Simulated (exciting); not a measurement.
# Core excitons at the O K edge of LaGaO3, part 3 of 3

How far do the exchange and direct terms reshape the O K edge of LaGaO3?

exciting sodium; X-ray absorption, core-level Bethe-Salpeter equation, exchange and statically screened direct term, Tamm-Dancoff, all-electron LAPW+lo LDA.

So far. Step 6 (Exchange alone): Maxima (height): 4.8 eV (0.77), 9.5 eV (0.62), 11.0 eV (0.56), 13.0 eV (0.45) and 18.2 eV (0.17). The spectrum differs from the independent-particle run by 3 % r.m.s. Step 7 (Direct term alone): Maxima (height): 1.6 eV (1.01), 6.6 eV (0.48), 7.6 eV (0.47) and 10.0 eV (0.29). Against the singlet run the r.m.s. difference is 4 %.

### Step 9. Ground state with other settings

Level of this step: all-electron LAPW+lo DFT, LDA, ZORA valence, Dirac core, self-consistent field (exciting).

In this try the input is made faulty on purpose, to show what that does.

File input.xml:

```
<input>
  <title>LaGaO3</title>
  <structure speciespath="." autormt="false" epslat="1.0e-5">
    <crystal>
      <basevect>5.2868719857 3.0523769641 8.4813927426</basevect>
      <basevect>-5.2868719857 3.0523769641 8.4813927426</basevect>
      <basevect>0.0000000000 -6.1047539283 8.4813927426</basevect>
    </crystal>
    <species speciesfile="La.xml" rmt="2.336">
      <atom coord="0.2482240000 0.2482240000 0.2482240000"/>
      <atom coord="0.7482240000 0.7482240000 0.7482240000"/>
    </species>
    <species speciesfile="Ga.xml" rmt="2.123">
      <atom coord="0.9963950000 0.9963950000 0.9963950000"/>
      <atom coord="0.4963950000 0.4963950000 0.4963950000"/>
    </species>
    <species speciesfile="O.xml" rmt="1.539">
      <atom coord="0.1756960000 0.7426040000 0.3151800000"/>
      <atom coord="0.7426040000 0.3151800000 0.1756960000"/>
      <atom coord="0.3151800000 0.1756960000 0.7426040000"/>
      <atom coord="0.2426040000 0.6756960000 0.8151800000"/>
      <atom coord="0.6756960000 0.8151800000 0.2426040000"/>
      <atom coord="0.8151800000 0.2426040000 0.6756960000"/>
    </species>
  </structure>
  <groundstate do="fromscratch" xctype="LDA_PW" ngridk="3 3 3" rgkmax="6.5" gmaxvr="14" nempty="8" swidth="0.001" maxscl="3" epsengy="1e-5"/>
</input>
```

The run is started by

```
$ OMP_NUM_THREADS=1 mpirun -n 2 exciting
```

Numbers of over 12 decimals in the logs are rounded to 6 here.

Output:

```text
EXCITING SODIUM started
********************************************************************************
* Ground-state run starting from atomic densities                              *
********************************************************************************
+ Starting initialization                                                      +
[... lattice and species ...]
 Spin treatment                             :    spin-unpolarised
 Number of Bravais lattice symmetries       :      12
 Number of crystal symmetries               :       6
 k-point grid                               :       3    3    3
 Total number of k-points                   :      10
 k-point set is reduced with crystal symmetries
 R^MT_min * |G+k|_max (rgkmax)              :       6.50000000
 Species with R^MT_min                      :       3 (O)
 Maximum |G+k| for APW functions            :       4.22352177
 Maximum |G| for potential and density      :      14.00000000
 G-vector grid sizes                        :      48    48    48
 Total number of G-vectors                  :   38089
 Maximum angular momentum used for
     APW functions                          :       8
     computing H and O matrix elements      :       8
     potential and density                  :       8
     inner part of muffin-tin               :       2
 Total nuclear charge                       :    -224.00000000
 Total electronic charge                    :     224.00000000
 Total core charge                          :     140.00000000
 Total valence charge                       :      84.00000000
 Number of empty states                     :       8
 Total number of valence states             :      51
 Maximum Hamiltonian size                   :    1127
 Maximum number of plane-waves              :    1049
 Total number of local-orbitals             :      78
 Exchange-correlation type                  :       3
     Perdew-Wang, Phys. Rev. B 45, 13244 (1992)
 Smearing scheme                            :    Gaussian
 Smearing width                             :       0.00100000
 Using multisecant Broyden potential mixing
+ Ending initialization                                                        +
********************************************************************************
* Groundstate module started                                                   *
********************************************************************************
 Output level for this task is set to normal
+ Self-consistent loop started                                                 +
 Density and potential initialised from atomic data
+ SCF iteration number :    1                                                  +
 Total energy                               :    -21303.37341787
 _______________________________________________________________
[...]
DOS at Fermi energy (states/Ha/cell)       :         0.00000000
 Electron charges :
     core                                   :       140.00000000
     core leakage                           :         0.01210168
     valence                                :        84.00000000
     interstitial                           :        17.02096599
     charge in muffin-tin spheres :
                  atom     1    La          :        53.31122625
                  atom     2    La          :        53.31122625
                  atom     3    Ga          :        28.99058500
                  atom     4    Ga          :        28.99058500
[...]
total charge in muffin-tins            :       206.97903401
     total charge                           :       224.00000000
 Estimated fundamental gap                  :         0.14424495
        valence-band maximum at    5      0.6667  0.3333  0.0000
     conduction-band minimum at    1      0.0000  0.0000  0.0000
 RMS change in effective potential (target) :  0.470995E-01  ( 0.100000E-05)
 Absolute change in total energy   (target) :   12.9979      ( 0.100000E-04)
 Charge distance                   (target) :  0.199238E-01  ( 0.100000E-04)
+ Reached self-consistent loops maximum :    3                                 +
 Total energy                               :    -21317.65602355
 _______________________________________________________________
 Fermi energy                               :         0.32582106
 Kinetic energy                             :     22571.95377043
 Coulomb energy                             :    -43299.66238534
 Exchange energy                            :      -569.93669060
 Correlation energy                         :       -20.01071805
 DOS at Fermi energy (states/Ha/cell)       :         0.00000000
 Electron charges :
     core                                   :       140.00000000
     core leakage                           :         0.01206810
     valence                                :        84.00000000
     interstitial                           :        17.34420360
     charge in muffin-tin spheres :
                  atom     1    La          :        53.36621465
                  atom     2    La          :        53.36621465
                  atom     3    Ga          :        29.05655757
                  atom     4    Ga          :        29.05655757
[...]
atom     9     O          :         6.96837533
                  atom    10     O          :         6.96837533
     total charge in muffin-tins            :       206.65579640
     total charge                           :       224.00000000
 Estimated fundamental gap                  :         0.12934411
        valence-band maximum at    5      0.6667  0.3333  0.0000
     conduction-band minimum at    1      0.0000  0.0000  0.0000
+ Self-consistent loop stopped                                                 +
 STATE.OUT is written
********************************************************************************
* Groundstate module stopped                                                   *
********************************************************************************
 Total time spent (seconds)                 :        46.95
- CAUTION! Warnings have been written in file WARNING.OUT !                    -
| EXCITING SODIUM stopped                                                      =
```

The job ended after 48 s (2 MPI ranks of Arm Neoverse V2, shared host).

The run stopped without converging, so none of its numbers is a property of the system.

The fault put into the input: the self-consistent loop is cut at three steps.

### Step 10. The levels of theory side by side

```csv
level,curve passes 0.15 (eV),highest maximum (eV),its height
IP,1.1,4.7,0.78
RPA,1.1,4.8,0.77
direct only,-0.9,1.6,1.01
singlet,-0.8,1.7,1.00
```

```csv
E (eV),IP,RPA,direct only,singlet
-4.0,0.01,0.01,0.02,0.02
-3.0,0.01,0.01,0.03,0.03
-2.0,0.02,0.02,0.06,0.05
-1.0,0.03,0.03,0.13,0.12
0.0,0.05,0.05,0.55,0.50
1.0,0.14,0.13,0.91,0.87
2.0,0.32,0.30,0.97,0.96
3.0,0.51,0.49,0.76,0.78
4.0,0.68,0.66,0.46,0.47
5.0,0.73,0.74,0.25,0.25
6.0,0.28,0.28,0.36,0.36
7.0,0.34,0.33,0.46,0.46
8.0,0.40,0.39,0.47,0.48
9.0,0.54,0.53,0.29,0.30
10.0,0.52,0.53,0.29,0.30
11.0,0.54,0.56,0.26,0.27
12.0,0.38,0.39,0.26,0.26
13.0,0.44,0.45,0.14,0.15
14.0,0.25,0.26,0.10,0.10
15.0,0.16,0.16,0.08,0.08
16.0,0.12,0.12,0.11,0.11
17.0,0.16,0.16,0.12,0.12
18.0,0.16,0.17,0.12,0.12
19.0,0.15,0.16,0.10,0.10
20.0,0.12,0.12,0.12,0.12
21.0,0.15,0.15,0.13,0.13
22.0,0.18,0.19,0.12,0.12
```

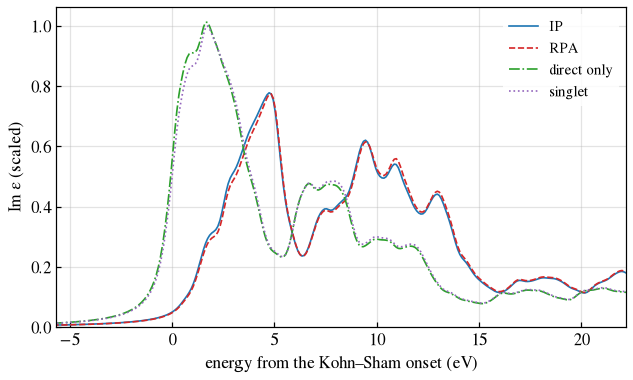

The spectrum at each level.

### Step 11. Outcome

| Item | Value |
| --- | --- |
| absorber and edge | O K, atom 5 |
| surroundings | 2 Ga at 2.00 Å (bent, 158°, site symmetry 1) |
| first bright state | -0.20 eV from the Kohn–Sham onset, on this mesh |
| highest maximum | 1.7 eV |
| cost of the BSE run | 9.7 min on 2 MPI ranks of Arm Neoverse V2, shared host; the last task ran on as many threads |

**Reading.** Is a core exciton bound? Undecided on this mesh: the first bright state (over 5 % of the brightest) lies at -0.20 eV from the Kohn–Sham onset and at -0.85 eV from the lowest bare transition of its own mesh. Exchange alone changes the independent-particle spectrum by 3 % r.m.s. Leaving exchange out of the full kernel changes the spectrum by 4 % r.m.s. With 8 k points the binding energies are rough, and fine structure above the first lines is partly noise of the mesh. The kernel cutoff is low for a compact core orbital, so the effect of exchange is a lower bound. The zero comes from the unshifted 3×3×3 ground-state mesh; it is exact only where the band minimum lies on that mesh. The Kohn–Sham onset, 503 eV, is no photon energy: the scale needs a rigid shift. No quasiparticle correction widens the gap or stretches the bands. Vibrations and energy-dependent lifetimes are left out. The structure is a Materials Project entry, computed there, and may be a hypothetical form.

[Banner, clock and machine lines of the logs are left out without a mark of their own.]

[Logs are printed without paths, hosts, clocks, repeated set-up lines and the standing remarks that a program may print on its own settings, such as how far it seeks lower states.]

[Hosts, paths, dates, database ids (printed as entryN), source tags and the programs' standing remarks are cut or masked in the printed files.]
